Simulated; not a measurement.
# Angle-resolved view of the (001) face of hcp Lu (6-atom slab)

How far below the vacuum do the levels of the (001) face of hcp Lu (6-atom slab) lie, and where along the normal do they sit?

Main program and level: unnamed code; DFT, PBE, plane-wave PAW, default files, scalar-relativistic, in the first sound run; inputs show where later runs differ.

## (1) Set-up

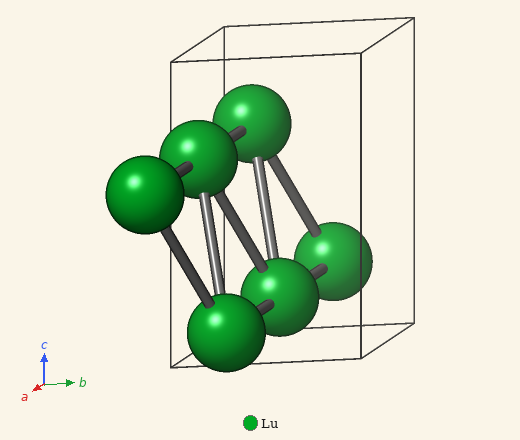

The starting structure, seen slightly off an axis (lutetium green). 3×1×1 cells are drawn.

## (2) The crystal that the slab is cut from

The crystal itself, as given and without relaxation, is the reference for what the surface changes.

File input.yaml:

```yaml
crystal:
  lattice:
    - [3.5031, 0.0, 0.0]
    - [-1.75155, 3.033773592, 0.0]
    - [0.0, 0.0, 5.5509]
  atoms:
    - { symbol: Lu, position: [0.6666666667, 0.3333333333, 0.75] }
    - { symbol: Lu, position: [0.3333333333, 0.6666666667, 0.25] }
kpoints:
  mp_grid: { grid: [12, 12, 8] }
scf:
  occupations: { method: fermi_dirac, width: 0.05 }
  n_extra_bands: 12
hamiltonian:
  xc: pbe
  pseudopotentials: { kind: paw }
output:
  forces: true
  stress: true
  dos:
    projected: true
    de: 0.05
    e_range: [-30, 12]
    nscf_kmesh: { grid: [18, 18, 10] }
```

Command:

```bash
$ dft run input.yaml --threads 4 --pin off --max-ram 14336MiB --backend cpu --events-out ev --progress --plain --runs-dir out
```

Numbers of over 12 decimals in the logs are rounded to 6 here.

The log of the run:

```text
Lu: projections on atomic orbitals take those of the free atom [Kr 4d10] 4f14 5s2 5p6 5d1 6s2, of charge +0.00 (hamiltonian.pseudopotentials.projection_atoms); the dataset's partial waves leave at most 5.1e-5 of an orbital's norm unspanned inside its sphere
scf.n_extra_bands = 12 over 25 filled bands (N_el = 50.0): the run solves 37 bands
Engine: dft, aarch64-unknown-linux-gnu
Pseudopotentials: kind: paw
Pseudopotential: Lu, paw, valence charge 25, recommended cutoff 420 eV (normal), Lu.paw
Functional definition: PBE
  parameter kappa = 0.804
  parameter beta = 0.066725
  exchange = pbe_x(kappa = kappa, mu = beta*pi^2/3)
  correlation = pbe_c(beta = beta)
Crystal: 2 atoms, lattice volume = 58.993 Å³
Basis set: ecut = 420 eV, 1117 PW (Γ), exchange–correlation on 48×48×80 points (8 copies of the dense FFT grid, shifted against one another)
Bands: 37, of which v1, the nominal top of the filled ones, is band 25 counted from 1 (24 counted from 0)
Symmetry: 24 space group operations
Space group: P63/mmc (ITA 194), of the structure as read, at distance tolerance 3.9e-5 Å
k-points: 95 of 1152
Non-local potential: Lu, projectors of the file, l = 0: 3, l = 1: 2, l = 2: 2, l = 3: 3
PAW form: soft (Blöchl's): semilocal exchange-correlation on the pseudo side does not see the compensation charge
PAW one-centre angular grid: Lu, 590 points (default); XC on 64 Gauss nodes
Initial density: superposition of atomic densities (neutral atoms: chi_scale 0, normalization atom), corrected by the library's trained network
Initial wavefunctions: pseudopotential atomic-orbital guess
Functional: x = pbe(κ = 0.804, μ = 0.219515), c = pbe(β = 0.066725)
SCF iter   1: F=—  HF=-29464.867875 eV  |F-HF|=—  |Δ(HF+E_count)|=         —  Δρ=1.85e-3  dr2=1.35e-3  ethr=1.77e-3  ⟨swp⟩=5.3  Hψ=15585  notcnv=0  defer=21
preconditioner: auto → Kerker (q_TF=auto, 2.654 Å⁻¹)  [metal: Δε(μ)=0.022 eV  Ē_g=15.333 eV  σ=0.050 eV  W_gap=0.11  n_scr=22 (ndim 8)  ℏωp=32.8 eV  f_vac=0.000  D(μ)=3.55/eV (n_scr^D=34)]
SCF iter   2: F=—  HF=-29464.862375 eV  |F-HF|=—  |Δ(HF+E_count)|=   5.50e-3  Δρ=1.89e-3  dr2=1.65e-3  ethr=2.71e-6  ⟨swp⟩=3.7  Hψ=10136  notcnv=0  defer=190
SCF iter   3: F=—  HF=-29464.860594 eV  |F-HF|=—  |Δ(HF+E_count)|=   1.78e-3  Δρ=9.59e-4  dr2=4.66e-4  ethr=2.71e-6  ⟨swp⟩=3.0  Hψ=7210  notcnv=0  defer=190
SCF iter   4: F=—  HF=-29464.860521 eV  |F-HF|=—  |Δ(HF+E_count)|=   7.25e-5  Δρ=3.97e-4  dr2=8.34e-5  ethr=9.32e-7  ⟨swp⟩=2.0  Hψ=5692  notcnv=0  defer=190
SCF iter   5: F=—  HF=-29464.860524 eV  |F-HF|=—  |Δ(HF+E_count)|=   3.24e-6  Δρ=7.15e-5  dr2=2.74e-6  ethr=1.67e-7  ⟨swp⟩=2.0  Hψ=5187  notcnv=0  defer=190
SCF iter   6: F=—  HF=-29464.860526 eV  |F-HF|=—  |Δ(HF+E_count)|=   1.46e-6  Δρ=1.37e-5  dr2=5.50e-8  ethr=2.00e-10  ⟨swp⟩=11.5  Hψ=27656  notcnv=0
SCF iter   7: F=—  HF=-29464.860525 eV  |F-HF|=—  |Δ(HF+E_count)|=   7.08e-7  Δρ=5.40e-6  dr2=9.08e-9  ethr=1.10e-10  ⟨swp⟩=7.1  Hψ=16769  notcnv=0
SCF iter   8: F=—  HF=-29464.860525 eV  |F-HF|=—  |Δ(HF+E_count)|=   2.80e-7  Δρ=2.90e-6  dr2=1.46e-9  ethr=1.82e-11  ⟨swp⟩=7.5  Hψ=17564  notcnv=0
SCF iter   9: F=-29464.860525 eV  HF=-29464.860525 eV  |F-HF|=9.86e-10  |Δ(HF+E_count)|=   3.09e-8  Δρ=4.41e-7  dr2=5.30e-11  ethr=2.92e-12  ⟨swp⟩=6.0  Hψ=14265  notcnv=0
SCF 1 converged in 9 iterations: F = -29464.860525 eV  dr2 = 5.30e-11
  greatest PAW one-centre occupation: 0.998 electrons in one spin orbital (limit 2), on the Lu atom at site 1 (counted from 0), in its partial waves of l = 0
NSCF: frozen V_eff on 222 k-points
SCF converged after 9 iterations
Free energy (F): -29464.860525 eV
Harris-Foulkes:  -29464.860525 eV  (|F-HF|=9.86e-10)
Internal energy: -29464.831070 eV  (E = F + TS)
E sigma→0 (E₀):  -29464.845798 eV
Entropy (-TS):   -0.029454 eV (-14.727 meV/atom)
Fermi energy:    13.523785 eV
--- Per-component energies (eV) ---
  E_band       = -18.638458
  E_kinetic    = 834.968996
  E_local      = -13519.084267  (includes V_loc(G=0)·N_el)
  E_nonlocal   = 1153.223245
  E_hartree    = 5661.287528
  E_xc         = -435.188942
  E_vxc        = -514.980214  (∫ρ·V_xc dr)
  E_paw        = -14748.566080  (= ΣΔE_a)
  E_vpaw       = 704.658562  (= ΣTr[D̂ρ^β])
  E_aug_tail   = 0.000069  (compensation charges beyond the density's cutoff)
  E_ewald      = -8411.471619
  E_smearing   = -0.029454  (= −TS)
  E_closure    = 0.000000  (closes the sum)
  Σ components = -29464.860525   (vs F -29464.860525, Δ=0.00e0)
--- Forces (eV/Å), atoms counted from 1 ---
  atom   1  Lu     0.00000000     0.00000000    -0.00000000
  atom   2  Lu    -0.00000000    -0.00000000     0.00000000
  max |Σ_I F_I| component: 9.25e-18 eV/Å
--- Stress (GPa, compression-positive) ---
       -0.220393      -0.000000       0.000000
       -0.000000      -0.220393      -0.000000
        0.000000      -0.000000      -1.306639
  P = ⅓ Tr σ = -0.5825 GPa (-5.825 kbar)
--- Band table (eV; the first three rows and the last of 95) ---
  k-point 0: bands = [... 21 lower, 8.6441, 8.6478, 11.1033, 14.0487, 15.7273, 15.7273, 16.0054, 16.4229, ... 8 higher]
  k-point 1: bands = [... 21 lower, 8.6443, 8.6477, 10.9502, 14.0332, 15.6663, 15.6663, 15.8867, 16.3249, ... 8 higher]
  k-point 2: bands = [... 21 lower, 8.6447, 8.6473, 10.5041, 14.0807, 15.5639, 15.5769, 15.5769, 16.0951, ... 8 higher]
  k-point 94: bands = [... 21 lower, 8.6249, 12.9538, 12.9538, 13.0783, 13.0783, 13.8685, 13.8685, 16.8442, ... 8 higher]
```

It took 9 s on 4 threads of Arm Neoverse V1, shared host; peak memory 0.49 GiB.

Numbers from this step:

- free energy: -29464.8605 eV
- energy at zero smearing: -29464.8458 eV
- smearing term TS: 0.02945 eV
- Fermi energy: 13.52 eV
- symmetry operations: 24
- pressure: -0.5825 GPa
- zero of energy: Fermi level
- share of occupied states in no projected shell: 0.0028 of the occupied states in the window
- DOS at the Fermi level: 3.761 states/eV/cell

The DOS has structure finer than the step of the table below, so its rows give means over 5 eV, whole bins alone (the curve runs from -28.6 to 7.78 eV). Peaks (eV: height): total -26.7: 44.6, -4.9: 270; Lu 4f -4.9: 269; Lu 5d 0.1: 3.63, 1.5: 3.79, 2.6: 3.44, 5.9: 2.95; Lu 6s -2.3: 0.493, 1.3: 0.275, 6.7: 0.785, 7.1: 1.60; Lu 6p* 0.1: 0.396, 1.3: 0.526, 5.9: 0.417, 6.9: 0.411.

* holds the states left over by the projection beside any projected weight of its own. DOS against E, zero at the Fermi level; means over each step; values in states/eV/cell:

| E (eV) | total | Lu 4f | Lu 5d | Lu 6s | Lu 6p* | Lu 5p |
| --- | --- | --- | --- | --- | --- | --- |
| -25 | 2.40 | 0 | 0.0215 | 0.00720 | 0 | 2.37 |
| -20 | 0 | 0 | 0 | 0 | 0 | 0 |
| -15 | 0 | 0 | 0 | 0 | 0 | 0 |
| -10 | 0 | 0 | 0 | 0 | 0 | 0 |
| -5 | 5.90 | 5.59 | 0.0951 | 0.205 | 0.00849 | 0 |
| 0 | 2.28 | 0.00382 | 1.98 | 0.173 | 0.129 | 0 |
| 5 | 2.25 | 0.00130 | 1.78 | 0.276 | 0.191 | 0 |

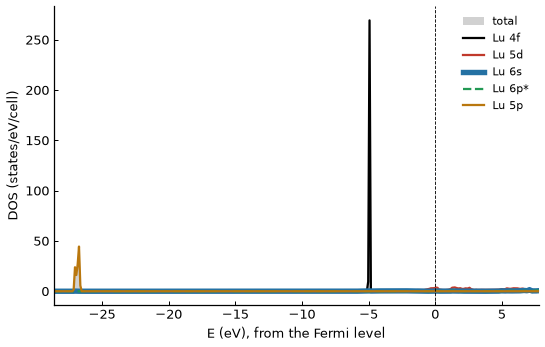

DOS against E.

Recipe: projected DOS times atomic cross section and asymmetry factor (unpolarised light, 45° from the beam), occupied states only, Fermi edge at 20 K, a Lorentzian width of 0.2 eV growing by 0.03 eV per eV of binding energy, and a resolution of 0.2 eV. Curves are cut 10 eV under the photon energy, above any shell that the free atom's threshold puts out of reach, or at the lower edge of the window: 11.2 eV at 21.2 eV, 28.6 eV at 150 eV, 28.6 eV at 1486.7 eV and 28.6 eV at 5950 eV. Matrix elements of the solid and inelastic losses aren't modelled, nor non-dipole terms, which matter above 3 keV.

Share of each shell in the spectrum's area (%), by photon energy:

```csv
shell,21.2 eV,150 eV,1486.7 eV,5950 eV
Lu 5p,0.0,2.8,10.9,58.6
Lu 5d,84.9,0.1,1.5,3.4
Lu 4f,14.8,97.1,87.4,37.2
```

Cross sections used, in Mb an electron:

```csv
shell,21.2 eV,150 eV,1486.7 eV,5950 eV
Lu 5p,-,0.035,0.0022,1.6e-4
Lu 5d,3.4,0.0051,7.5e-4,2.3e-5
Lu 4f,0.092,0.52,0.0063,3.5e-5
```

At the Fermi level the DOS is 3.76 states/eV a cell, and on the broadened curves Lu 5d holds 88 % of the total there.

## (3) Relaxing the atoms

System of this step: Lu. The cell holds 6 atoms: 6 Lu. Its edges and angles: a = 3.503 Å, b = 3.503 Å, c = 26.877 Å, α = 90.0°, β = 90.0°, γ = 120.0°. It derives from Lu. How the cell was made: stoichiometric; both faces alike. Regions: L1, 1 atom (1 Lu); L2, 1 atom (1 Lu); L3, 1 atom (1 Lu); rest, 3 atoms (3 Lu). Vacuum lies along c.

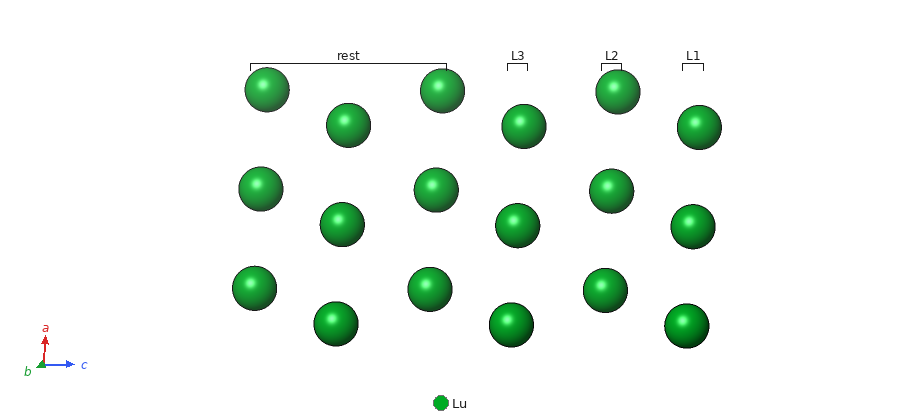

The cell of this step (lutetium green). 3×1×1 cells are drawn.

Levels and vacuum steps follow bond lengths, so the atoms are relaxed first. 2 atoms are held to stand for the bulk.

File input.yaml:

```yaml
crystal:
  lattice:
    - [3.5031, 0.0, 0.0]
    - [-1.75155, 3.033773592, 0.0]
    - [0.0, 0.0, 26.87725]
  atoms:
    - { symbol: Lu, position: [0.333333333, 0.666666667, 0.758159782] }
    - { symbol: Lu, position: [0.666666667, 0.333333333, 0.654895869] }
    - { symbol: Lu, position: [0.333333333, 0.666666667, 0.551631956] }
    - { symbol: Lu, position: [0.666666667, 0.333333333, 0.448368044] }
    - { symbol: Lu, position: [0.333333333, 0.666666667, 0.345104131] }
    - { symbol: Lu, position: [0.666666667, 0.333333333, 0.241840218] }
kpoints:
  mp_grid: { grid: [12, 12, 1] }
scf:
  occupations: { method: fermi_dirac, width: 0.05 }
  n_extra_bands: 8
hamiltonian:
  xc: pbe
  pseudopotentials: { kind: paw }
output:
  forces: true
  write_potential: true
  volumetric_format: []
relax:
  f_tol: 0.03
  max_steps: 45
  constraints: [{ sites: [2, 3] }]
```

The log of the run:

```text
[...]
Crystal: 6 atoms, lattice volume = 285.641 Å³
Basis set: ecut = 420 eV, 5567 PW (Γ), exchange–correlation on 48×48×360 points (8 copies of the dense FFT grid, shifted against one another)
Bands: 83, of which v1, the nominal top of the filled ones, is band 75 counted from 1 (74 counted from 0)
Symmetry: 12 space group operations
[...]
k-points: 19 of 144
[...]
SCF iter   1: F=—  HF=-88393.115881 eV  |F-HF|=—  |Δ(HF+E_count)|=         —  Δρ=5.34e-3  dr2=3.34e0  ethr=1.77e-3  ⟨swp⟩=6.5  Hψ=6077  notcnv=0
[...]
SCF iter   8: F=-88393.053319 eV  HF=-88393.053323 eV  |F-HF|=3.81e-6  |Δ(HF+E_count)|=   8.73e-7  Δρ=2.69e-5  dr2=5.85e-6  ethr=1.50e-8  ⟨swp⟩=14.2  Hψ=21766  notcnv=0
SCF 1 converged in 8 iterations: F = -88393.053319 eV  dr2 = 5.85e-6
[...]
relax step   1: F+E_penalty+E_count = -88393.05331917 eV  Δ(F+E_penalty+E_count) = +0.000e0 eV  max|allowed force component| = 1.615e-1 eV/Å  Δτ_max = 0.0000 Å  (8 SCF iters, dr2 threshold 2.25e-5 eV, accepted)
[...]
iter 1 solved again at ethr=5.09e-4 eV; its pass at ethr=3.10e-3 eV (dr2=7.63e-1 eV) is discarded
[...]
SCF iter   9: F=-88393.068919 eV  HF=-88393.068919 eV  |F-HF|=2.25e-7  |Δ(HF+E_count)|=   1.32e-6  Δρ=1.40e-5  dr2=1.03e-6  ethr=1.09e-9  ⟨swp⟩=12.4  Hψ=19996  notcnv=0
SCF 2 converged in 9 iterations: F = -88393.068919 eV  dr2 = 1.03e-6
  Residual-converged pass: ⟨swp⟩=1.1  Hψ=1655  notcnv=0  max |occ|·‖R‖ = 7.0e-9 eV (tolerance 1.0e-8 eV)  dr2=1.03e-6  dr2_onsite=5.73e-8  max |Δocc| = 1.2e-11
[...]
relax step   2: F+E_penalty+E_count = -88393.06891927 eV  Δ(F+E_penalty+E_count) = -1.560e-2 eV  max|allowed force component| = 1.264e-3 eV/Å  Δτ_max = 0.1146 Å  (9 SCF iters, dr2 threshold 1.63e-6 eV, accepted)
[...]
SCF iter   4: F=-88393.068920 eV  HF=-88393.068920 eV  |F-HF|=1.00e-8  |Δ(HF+E_count)|=   2.39e-7  Δρ=1.63e-6  dr2=3.03e-8  ethr=6.67e-11  ⟨swp⟩=9.6  Hψ=17116  notcnv=0
SCF 3 converged in 4 iterations: F = -88393.068920 eV  dr2 = 3.03e-8
relax step   3: F+E_penalty+E_count = -88393.06891991 eV  Δ(F+E_penalty+E_count) = -6.428e-7 eV  max|allowed force component| = 1.535e-3 eV/Å  Δτ_max = 0.0000 Å  (4 SCF iters, accepted)
NSCF: frozen V_eff on 19 k-points
the band table was solved once a step of the walk had ended and its energy, with any forces and stress, was formed, with the checks that follow a solve (7201 applications of the Hamiltonian). They found nothing against the state; the energy, forces and stress were not computed again (output.eigenvalues in the input reference)
WARN: The output density's exchange-correlation potential varies sharply where the density is thin. Do not read a vacuum level from v_tot or v_xc, or from such a field of the output density. On a cell that repeats whose density bears no net charge and no dipole along the vacuum's axis use v_es (v_loc + v_h of the components); under efield.dipole_correction with no amplitude use v_es + v_field, which holds any externa [...]
SCF converged after 4 iterations
Free energy (F): -88393.068920 eV
[...]
Internal energy: -88392.957045 eV  (E = F + TS)
E sigma→0 (E₀):  -88393.012983 eV
Entropy (-TS):   -0.111875 eV (-18.646 meV/atom)
Fermi energy:    7.226981 eV
[...]
--- Forces (eV/Å), atoms counted from 1 ---
  atom   1  Lu     0.00000000     0.00000000     0.00153533
  atom   2  Lu     0.00000000    -0.00000000    -0.00100519
  atom   3  Lu    -0.00000000     0.00000000    -0.07404630
  atom   4  Lu    -0.00000000    -0.00000000     0.07404630
  atom   5  Lu     0.00000000     0.00000000     0.00100519
  atom   6  Lu     0.00000000    -0.00000000    -0.00153533
  max |Σ_I F_I| component: 1.85e-17 eV/Å
--- Band table (eV; the first three rows and the last of 19) ---
  k-point 0: bands = [... 71 lower, 4.6438, 7.3076, 7.3095, 7.8496, 8.1166, 8.6010, 9.1767, 9.1767, ... 4 higher]
  k-point 1: bands = [... 71 lower, 4.8108, 7.3287, 7.3322, 7.7311, 8.0161, 8.5429, 8.9391, 8.9551, ... 4 higher]
  k-point 2: bands = [... 71 lower, 5.2693, 7.3093, 7.3475, 7.4414, 7.8005, 8.3395, 8.3723, 8.4210, ... 4 higher]
  k-point 18: bands = [... 71 lower, 6.5728, 6.6724, 6.7180, 6.7607, 6.9618, 6.9618, 7.5791, 7.5791, ... 4 higher]
--- Relaxed structure (3 steps of the walk, 3 accepted, 0 SCFs on fresh bases) ---
  F+E_penalty+E_count = -88393.06891991 eV   max|allowed force component| = 1.535e-3 eV/Å
  atoms:
    - { symbol: Lu, position: [0.333333, 0.666667, 0.753897] }
    - { symbol: Lu, position: [0.666667, 0.333333, 0.653771] }
    - { symbol: Lu, position: [0.333333, 0.666667, 0.551631956] }
    - { symbol: Lu, position: [0.666667, 0.333333, 0.448368] }
    - { symbol: Lu, position: [0.333333, 0.666667, 0.346229] }
    - { symbol: Lu, position: [0.666667, 0.333333, 0.246103] }
```

Elapsed: 26 s, on 4 threads; peak memory 0.98 GiB; 1.7 min of CPU time.

Relaxation path:

```
step  energy less that of the first step (eV)  largest force component (eV/Å)
   1                                   0.0000                          0.1615
   2                                  -0.0156                          0.0013
   3                                  -0.0156                          0.0015
```

The run keeps the 12 symmetry operations that it works with, so distortions that break them were not tested.

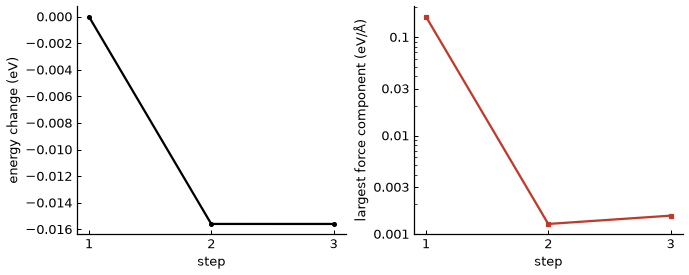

Energy and largest force along the relaxation.

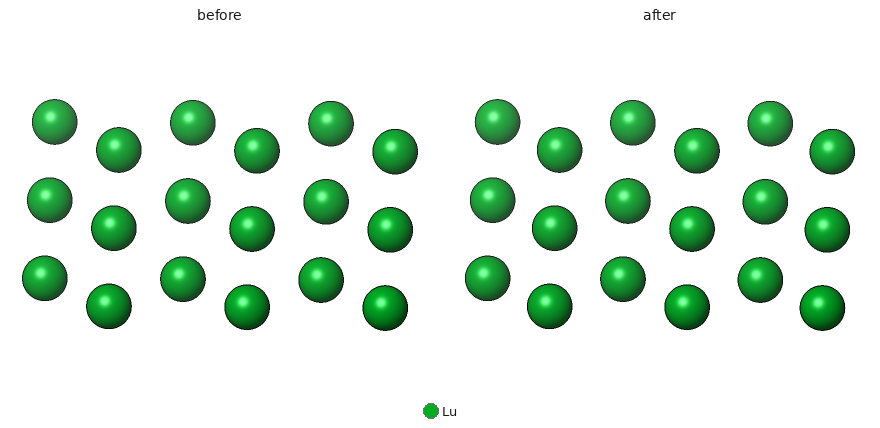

Before and after, at one scale.

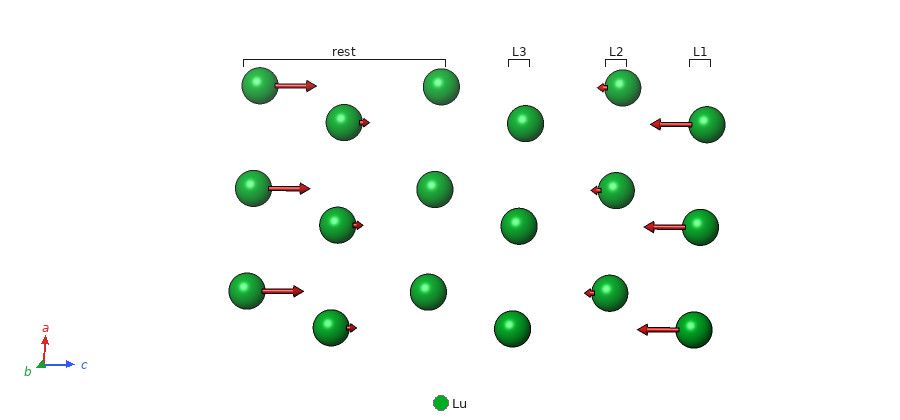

Displacements in the relaxation, exaggerated; the longest in the cell stands for 0.11 Å. 3×1×1 cells are drawn.

The atoms that moved most (Å):

```csv
atom,dx,dy,dz,length
Lu1,0.000,0.000,-0.115,0.115
Lu6,0.000,0.000,0.115,0.115
Lu2,0.000,0.000,-0.030,0.030
Lu5,0.000,0.000,0.030,0.030
```

This step gave:

```yaml
free_energy: -88393.0689 eV
energy_at_zero_smearing: -88393.0130 eV
smearing_term_ts: 0.1119 eV
fermi_energy: 7.227 eV
symmetry_operations: 12
work_function_upper_face: 3.378 eV
work_function_lower_face: 3.378 eV
```

The relaxation ends 2.6 meV an atom lower, with a largest force component of 0.0015 eV/Å on the free atoms.

(Continued in part 2 of 3.)

[Logs are printed without paths, hosts, clocks, repeated set-up lines and the standing remarks that a program may print on its own settings, such as how far it seeks lower states.]

[Hosts, paths, dates, database ids (printed as entryN), source tags and the programs' standing remarks are cut or masked in the printed files.]

[Maps of the electrostatic potential energy from the program leave out the sawtooth potential of an applied field or a dipole correction, so their vacuum need not be flat; work functions include it.]
